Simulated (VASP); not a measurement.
## What spin-orbit coupling changes in YGe2

What does spin-orbit coupling change in YGe2, and what does it cost? All runs use LDA. Left out of this account: 1 further run (self-consistent run: a reference on another mesh). The start is a computed cell from the Materials Project.

Method: LDA; plane waves and PAW (Y_sv, Ge_d), in the first sound run; inputs show where later runs differ, in VASP 6.6.1.

### 1. The starting structure

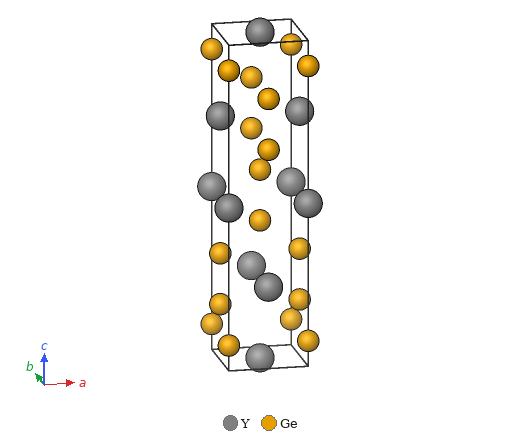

The cell as given, slightly off an axis (yttrium grey, germanium orange). This picture shows the conventional cell, with its axes. Some periodic images of atoms are drawn too.

Structure file:

```cif
data_structure
_symmetry_space_group_name_H-M 'I4_1/amd:1'
_symmetry_Int_Tables_number 141
_cell_length_a 3.9950
_cell_length_b 3.9950
_cell_length_c 16.6522
_cell_angle_alpha 90.000
_cell_angle_beta 90.000
_cell_angle_gamma 90.000
_cell_volume 265.77
loop_
_atom_site_label
_atom_site_type_symbol
_atom_site_symmetry_multiplicity
_atom_site_Wyckoff_symbol
_atom_site_fract_x
_atom_site_fract_y
_atom_site_fract_z
_atom_site_occupancy
Y1 Y 4 b 0.50000 0.50000 0.00000 1
Ge1 Ge 8 e 0.50000 0.00000 0.82799 1
```

### 2. Bands along the symmetry lines (LDA)

Levels along the symmetry lines show where the bands peak and cross; KPOINTS_OPT computes them in the converged potential. LDA, the lowest rung, knows the local density alone.

Input file INCAR:

```
SYSTEM = YGe2
PREC = Accurate
ENCUT = 410
EDIFF = 1E-06
NELM = 100
ISMEAR = -1
SIGMA = 0.05
LREAL = .FALSE.
ALGO = Normal
GGA = CA
NBANDS = 58
LASPH = .TRUE.
LORBIT = 11
LWAVE = .FALSE.
LCHARG = .FALSE.
KPAR = 4
```

Input file POSCAR:

```
YGe2
1.0
    0.0000000000     -3.9950320000      0.0000000000
   -3.9950320000      0.0000000000      0.0000000000
    1.9975160000     -1.9975160000     -8.3261140000
Y Ge
2 4
Direct
    0.5000000000      0.5000000000      0.0000000000
    0.2500000000      0.2500000000      0.5000000000
    0.8279860000      0.6720140000      0.3440280000
    0.0779860000      0.9220140000      0.8440280000
    0.6720140000      0.8279860000      0.6559720000
    0.9220140000      0.0779860000      0.1559720000
```

Input file KPOINTS:

```
Automatic mesh
0
Gamma
7 7 7
0 0 0
```

Input file KPOINTS_OPT:

```
Line mode
16
Line-mode
Reciprocal
  0.00000000   0.00000000   0.00000000 GAMMA
  0.50000000  -0.50000000   0.50000000 X

  0.50000000  -0.50000000   0.50000000 X
  0.52877835  -0.47122165   0.50000000 Y

  0.52877835  -0.47122165   0.50000000 Y
  0.52877835   0.00000000   0.26438917 S

  0.52877835   0.00000000   0.26438917 S
  0.00000000   0.00000000   0.00000000 GAMMA

  0.00000000   0.00000000   0.00000000 GAMMA
  0.00000000   0.00000000  -0.50000000 Z

  0.00000000   0.00000000  -0.50000000 Z
  0.47122165   0.00000000  -0.26438917 S1

  0.47122165   0.00000000  -0.26438917 S1
  0.50000000   0.00000000   0.00000000 N

  0.50000000   0.00000000   0.00000000 N
  0.50000000  -0.50000000   0.25000000 P

  0.50000000  -0.50000000   0.25000000 P
  0.47122165  -0.47122165  -0.02877835 Y1

  0.47122165  -0.47122165  -0.02877835 Y1
  0.00000000   0.00000000  -0.50000000 Z

  0.50000000  -0.50000000   0.50000000 X
  0.50000000  -0.50000000   0.25000000 P
```

PAW data sets: Y_sv and Ge_d (LDA family, release 64).

Command:

```
mpirun -np 4 vasp_std
```

Log:

```text
[banner, memory and clock lines left out]
running    4 mpi-ranks, on    1 nodes
 distrk:  each k-point on    1 cores,    4 groups
 distr:  one band on    1 cores,    1 groups

 POSCAR found type information on POSCAR Y Ge
 POSCAR found :  2 types and       6 ions
 LDA part: xc-table for (Slater(with rela. corr.)+CA(PZ))
 , standard interpolation
 POSCAR, INCAR and KPOINTS ok, starting setup
 FFT: planning ... GRIDC
 FFT: planning ... GRID_SOFT
 FFT: planning ... GRID
 WAVECAR not read
 entering main loop
       N       E                     dE             d eps       ncg     rms          rms(c)
DAV:   1     0.765112640100E+03    0.76511E+03   -0.29903E+04  6100   0.278E+03
DAV:   2     0.108187091366E+03   -0.65693E+03   -0.61591E+03  4640   0.764E+02
DAV:   3    -0.276381109801E+02   -0.13583E+03   -0.13247E+03  5088   0.189E+02
DAV:   4    -0.396352032699E+02   -0.11997E+02   -0.11803E+02  7096   0.569E+01
DAV:   5    -0.400612583529E+02   -0.42606E+00   -0.42379E+00  6032   0.101E+01    0.310E+01
DAV:   6    -0.384243284142E+02    0.16369E+01   -0.13367E+00  7296   0.485E+00    0.217E+01
DAV:   7    -0.383145189518E+02    0.10981E+00   -0.16218E+00  6528   0.636E+00    0.386E+00
DAV:   8    -0.382007121943E+02    0.11381E+00   -0.54255E-01  5810   0.481E+00    0.805E-01
DAV:   9    -0.381920196638E+02    0.86925E-02   -0.73626E-02  6124   0.205E+00    0.677E-01
DAV:  10    -0.381921296162E+02   -0.10995E-03   -0.43072E-03  5926   0.421E-01    0.268E-01
DAV:  11    -0.381920265107E+02    0.10311E-03   -0.58674E-04  5326   0.142E-01    0.586E-02
DAV:  12    -0.381920291464E+02   -0.26358E-05   -0.45928E-05  6208   0.440E-02    0.142E-02
DAV:  13    -0.381920286061E+02    0.54028E-06   -0.31760E-06  4984   0.136E-02
   1 F= -.38192029E+02 E0= -.38181951E+02  d E =-.201551E-01
 Start KPOINTS_OPT (optional k-point list driver)
k-point batch [1-40\176]
       N       E                     dE             ncg
DAV:   1    -0.122670816701E+05   -0.91012E+05     5944
DAV:   2    -0.389263387223E+05   -0.26659E+05     4640
DAV:   3    -0.443460210290E+05   -0.54197E+04     5330
DAV:   4    -0.448102278317E+05   -0.46421E+03     6736
DAV:   5    -0.448282517366E+05   -0.18024E+02     6256
DAV:   6    -0.448285570182E+05   -0.30528E+00     5904
DAV:   7    -0.448285666278E+05   -0.96096E-02     5992
DAV:   8    -0.448285670391E+05   -0.41134E-03     6016
DAV:   9    -0.448285670549E+05   -0.15783E-04     4728
DAV:  10    -0.448285670558E+05   -0.84707E-06     3912
[...]
k-point batch [161-176\176]
       N       E                     dE             ncg
DAV:   1     0.374813301667E+05   -0.44003E+05     2394
DAV:   2     0.268401438085E+05   -0.10641E+05     1856
DAV:   3     0.246685147026E+05   -0.21716E+04     2120
DAV:   4     0.244918836828E+05   -0.17663E+03     2512
DAV:   5     0.244834707003E+05   -0.84130E+01     2560
DAV:   6     0.244833496828E+05   -0.12102E+00     2278
DAV:   7     0.244833454330E+05   -0.42499E-02     2392
DAV:   8     0.244833452338E+05   -0.19923E-03     2380
DAV:   9     0.244833452270E+05   -0.67308E-05     1976
DAV:  10     0.244833452267E+05   -0.32572E-06     1550
```

Run time: 1.7 min. Hardware: 4 MPI ranks of Intel Xeon 6975P-C (Granite Rapids), shared host; peak memory 1.6 GiB.

The logs omit lines about the potential files and the build; timing stands in the text.

OUTCAR, selected parts (step 2):

```text
ion  position               nearest neighbor table
   1  0.500  0.500  0.000-   4 3.11   6 3.11   4 3.11   6 3.11   4 3.11   6 3.11   6 3.11   4 3.11
                             3 3.49   5 3.49   3 3.49   5 3.49
   2  0.250  0.250  0.500-   3 3.11   5 3.11   3 3.11   5 3.11   3 3.11   5 3.11   5 3.11   3 3.11
                             6 3.49   4 3.49   6 3.49   4 3.49
   3  0.828  0.672  0.344-   6 2.54   6 2.54   5 2.60   2 3.11   2 3.11   2 3.11   2 3.11   1 3.49
                             1 3.49
   4  0.078  0.922  0.844-   5 2.54   5 2.54   6 2.60   1 3.11   1 3.11   1 3.11   1 3.11   2 3.49
                             2 3.49
   5  0.672  0.828  0.656-   4 2.54   4 2.54   3 2.60   2 3.11   2 3.11   2 3.11   2 3.11   1 3.49
                             1 3.49
   6  0.922  0.078  0.156-   3 2.54   3 2.54   4 2.60   1 3.11   1 3.11   1 3.11   1 3.11   2 3.49
                             2 3.49

  LATTYP: Found a body centered tetragonal cell.
 ALAT       =     3.9950320000
 C/A-ratio  =     4.1682339466

 Subroutine GETGRP returns: Found 16 space group operations
 (whereof  8 operations were pure point group operations)

The static configuration has the point symmetry D_2d.
 The point group associated with its full space group is D_4h.

 Found     40 irreducible k-points:

   k-points           NKPTS =     40   k-points in BZ     NKDIM =     40   number of bands    NBANDS=     58

   dimension x,y,z NGX =    28 NGY =   28 NGZ =   60
   dimension x,y,z NGXF=    56 NGYF=   56 NGZF=  120

   ENCUT  =  410.0 eV  30.13 Ry    5.49 a.u.   6.60  6.60 14.52*2*pi/ulx,y,z

   NELECT =      78.0000    total number of electrons

 k-points in reciprocal lattice and weights: Automatic mesh
   0.00000000  0.00000000  0.00000000       0.003
   0.14285714  0.00000000  0.00000000       0.023
   0.28571429  0.00000000  0.00000000       0.023
   0.42857143  0.00000000  0.00000000       0.023
   0.14285714  0.14285714  0.00000000       0.012
   0.28571429  0.14285714  0.00000000       0.047
   0.42857143  0.14285714 -0.00000000       0.047
  -0.42857143  0.14285714 -0.00000000       0.047
  -0.28571429  0.14285714 -0.00000000       0.047
[...]
0.00000000  0.00000000  0.42857143       0.006
  -0.14285714  0.00000000  0.42857143       0.012

 average (electrostatic) potential at core
       1 -35.6252       2 -35.6252       3 -74.5842       4 -74.5842       5 -74.5842
       6 -74.5842

 E-fermi :   5.3510

 k-point     1 :       0.0000    0.0000    0.0000
  band No.  band energies     occupation
    ...
     35       3.2092      2.00000
     36       3.9817      2.00000
     37       3.9817      2.00000
     38       4.6084      2.00000
     39       4.8493      1.99991
     40       5.7074      0.00160
     41       6.9423      0.00000
     42       7.0499      0.00000
     43       7.0499      0.00000
     44       7.2067      0.00000
    ...

 k-point     2 :       0.1429    0.0000    0.0000
  band No.  band energies     occupation
    ...
     35       3.0885      2.00000
     36       3.1791      2.00000
     37       4.0268      2.00000
     38       4.7281      1.99999
     39       5.0694      1.99287
     40       6.4281      0.00000
     41       6.6222      0.00000
     42       6.7307      0.00000
     43       6.7763      0.00000
     44       6.9873      0.00000
    ...

 k-point     3 :       0.2857    0.0000    0.0000
  band No.  band energies     occupation
    ...
     35       3.0550      2.00000
     36       3.2043      2.00000
     37       4.1316      2.00000
     38       4.2225      2.00000
     39       5.1502      1.96463
     40       5.8326      0.00013
     41       6.3206      0.00000
     42       6.8526      0.00000
     43       7.2584      0.00000
     44       7.5398      0.00000
    ...

  Total       -5.0102097     -5.0102097     -4.4715676      0.0000000      0.0000000      0.0000000
  in kB      -60.4064907    -60.4064907    -53.9122562      0.0000000      0.0000000      0.0000000
  external PRESSURE =     -58.2417459 kB  Pullay stress =       0.0000000 kB

  energy-cutoff  :      410.00
  volume of cell :      132.89
      direct lattice vectors                 reciprocal lattice vectors
     0.000000000 -3.995032000  0.000000000     0.000000000 -0.250310886  0.060052024
    -3.995032000  0.000000000  0.000000000    -0.250310886  0.000000000 -0.060052024
     1.997516000 -1.997516000 -8.326114000     0.000000000  0.000000000 -0.120104049

 POSITION                                       TOTAL-FORCE (eV/Angst)
 -----------------------------------------------------------------------------------
     -1.99752     -1.99752      0.00000        -0.000000     -0.000000      0.000000
      0.00000     -1.99752     -4.16306         0.000000      0.000000      0.000000
     -1.99752     -3.99503     -2.86442        -0.000000      0.000000     -0.090275
     -1.99752     -1.99752     -7.02747        -0.000000      0.000000     -0.090275
     -1.99752     -3.99503     -5.46170         0.000000     -0.000000      0.090275
     -0.00000     -3.99503     -1.29864         0.000000     -0.000000      0.090275
 -----------------------------------------------------------------------------------
    total drift:                                0.000000     -0.000000     -0.000000

  FREE ENERGIE OF THE ION-ELECTRON SYSTEM (eV)
  ---------------------------------------------------
  free  energy   TOTEN  =       -38.1920286061 eV

  energy  without entropy=      -38.1718734708  energy(sigma->0) =      -38.18195104

 total charge
# of ion       s       p       d       f       tot
--------------------------------------------------
    1        2.156   6.246   1.002   0.027   9.431
    2        2.156   6.246   1.002   0.027   9.431
    3        1.190   1.180  10.021   0.000  12.391
    4        1.190   1.180  10.021   0.000  12.391
    5        1.190   1.180  10.021   0.000  12.391
    6        1.190   1.180  10.021   0.000  12.391
--------------------------------------------------
tot          9.072  17.212  42.087   0.054  68.425

[... 3 further parts left out ...]
```

Spin-orbit coupling is off here; it would split degenerate levels. The cell is typed on its shortest vectors, so the axes of tensors and the coordinates of k-points follow the printed cell and not the standard setting. At this level the cell is under a tension of 5.8 GPa, so at these settings it is away from equilibrium.

This step gave:

```
SCF cycles              : 13
electrons               : 78
bands                   : 58
irreducible k-points    : 40
symmetry operations     : 16
free energy (TOTEN)     : -38.19 eV
energy at zero smearing : -38.18 eV
Fermi energy            : 5.351 eV
pressure                : -5.824 GPa
metallic                : yes
```

Electronic bands along the path, in eV, zero at the Fermi level; # counts the bands kept:

```csv
point,#6,#7,#8,#9,#10,#11,#12,#13
Γ,-1.37,-1.37,-0.74,-0.50,0.36,1.59,1.70,1.70
X,-2.80,-2.50,-2.50,-1.00,-1.00,1.79,1.79,2.33
Y,-2.84,-2.44,-2.44,-1.00,-1.00,1.79,1.79,2.34
S,-2.47,-1.07,-0.59,-0.19,0.21,0.68,1.85,2.05
Γ,-1.37,-1.37,-0.74,-0.50,0.36,1.59,1.70,1.70
Z,-1.38,-1.13,-1.13,0.29,0.29,1.65,1.65,1.84
S1,-2.47,-1.07,-0.59,-0.19,0.21,0.68,1.85,2.05
N,-2.00,-1.82,-1.13,0.43,0.48,0.74,1.46,1.55
P,-2.81,-2.48,-2.48,-1.02,-1.02,2.00,2.00,2.12
Y1,-2.84,-2.44,-2.44,-1.00,-1.00,1.79,1.79,2.34
Z,-1.38,-1.13,-1.13,0.29,0.29,1.65,1.65,1.84
jump to X,-2.80,-2.50,-2.50,-1.00,-1.00,1.79,1.79,2.33
P,-2.81,-2.48,-2.48,-1.02,-1.02,2.00,2.00,2.12
```

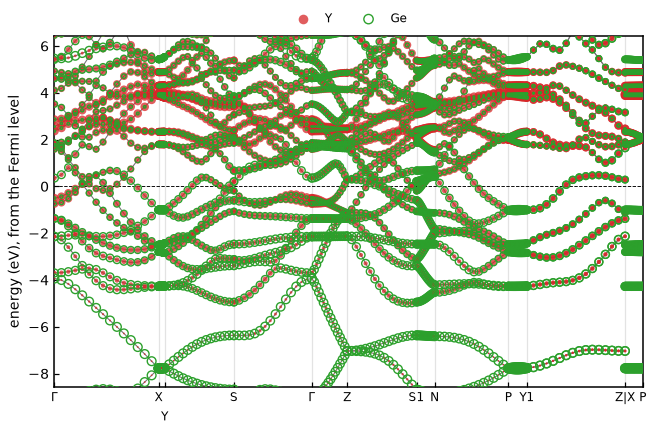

Electronic bands along the path; dots are coloured as in the legend, and their area grows with the weight.

Force by atom:

| atom | x (eV/Å) | y (eV/Å) | z (eV/Å) | size |
| --- | --- | --- | --- | --- |
| Y1 | 0.0000 | 0.0000 | 0.0000 | 0.0000 |
| Y2 | 0.0000 | 0.0000 | 0.0000 | 0.0000 |
| Ge3 | 0.0000 | 0.0000 | -0.0903 | 0.0903 |
| Ge4 | 0.0000 | 0.0000 | -0.0903 | 0.0903 |
| Ge5 | 0.0000 | 0.0000 | 0.0903 | 0.0903 |
| Ge6 | 0.0000 | 0.0000 | 0.0903 | 0.0903 |

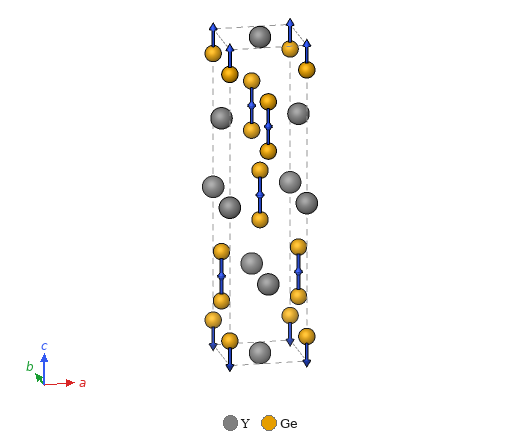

Force as arrows, the longest 0.0903 eV/Å. Some periodic images of atoms are drawn too.

There is no gap at this level.

[end of part 1 of 4]

[Lines on the potential files, build, host, timing and source positions are cut from VASP's logs without a mark.]

[Logs are printed without paths, hosts, clocks, repeated set-up lines and the standing remarks that a program may print on its own settings, such as how far it seeks lower states.]

[Hosts, paths, dates, database ids (printed as entryN), source tags and the programs' standing remarks are cut or masked in the printed files.]

[A measured line is paired with the nearest computed mode of its activity, which favours agreement.]

[In band tables of VASP the shares of atoms and orbitals are scaled to a sum of 1 inside the atoms' spheres.]
